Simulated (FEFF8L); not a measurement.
# SrAg₄Sb₂: extended fine structure at the Sr K edge

SrAg₄Sb₂ in the trigonal space group R3̄m, a = 4.740 Å and c = 25.029 Å. The EXAFS of the Sr atoms was computed with FEFF from the structure: scattering paths within 6.5 Å, amplitude factor 0.9. Left: the oscillations, weighted by k². Right: the size of their Fourier transform over k from 3 to 14.5 1/Å. Ticks at the foot mark the neighbours' distances.

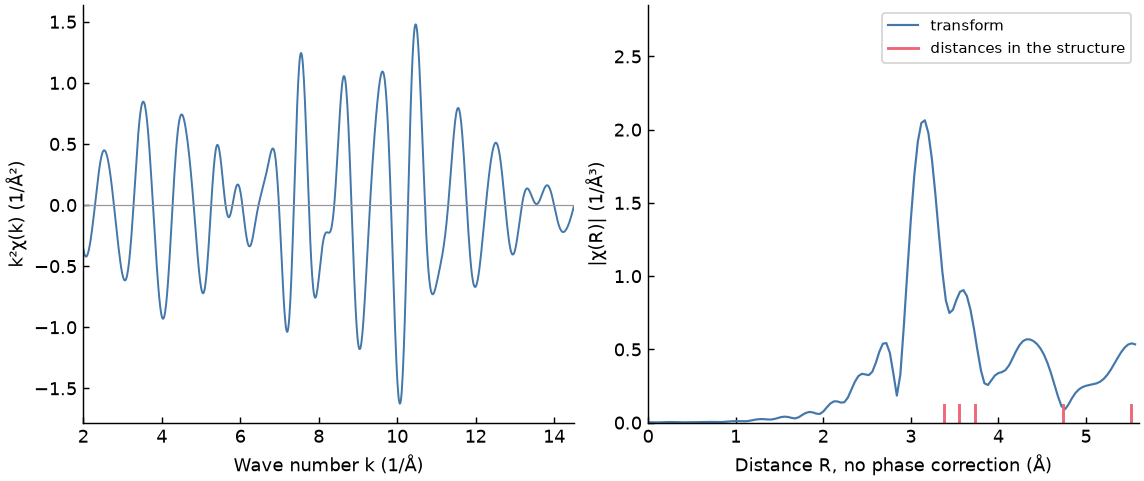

The nearest neighbours are six Sb at 3.37 Å, two Ag at 3.55 Å, six Ag at 3.74 Å and six Sr at 4.74 Å. The transform's peaks needn't stand at these distances: no phase correction is made, shells interfere, scattering over several neighbours adds peaks of its own, and a heavy neighbour alone can give two peaks. The highest peak lies at 3.15 Å. The curves are for 77 K; the thermal damping follows a Debye model with 210 K, an assumed value. One Debye temperature serves for all pairs, so stiff bonds are damped too much and soft ones too little.

Wall times in the study that this comes from, which may hold more runs than are used here (FEFF8L, SrAg4Sb2, core hole full), all on 1 thread of AMD EPYC 9R45 (Zen 5), shared host:

| run | wall time |
| --- | --- |
| EXAFS paths | 8.6 s |
| EXAFS from stored paths | 0.07 s |

Each time is that of one step. Some steps read the files of earlier runs, which need not all be listed here.
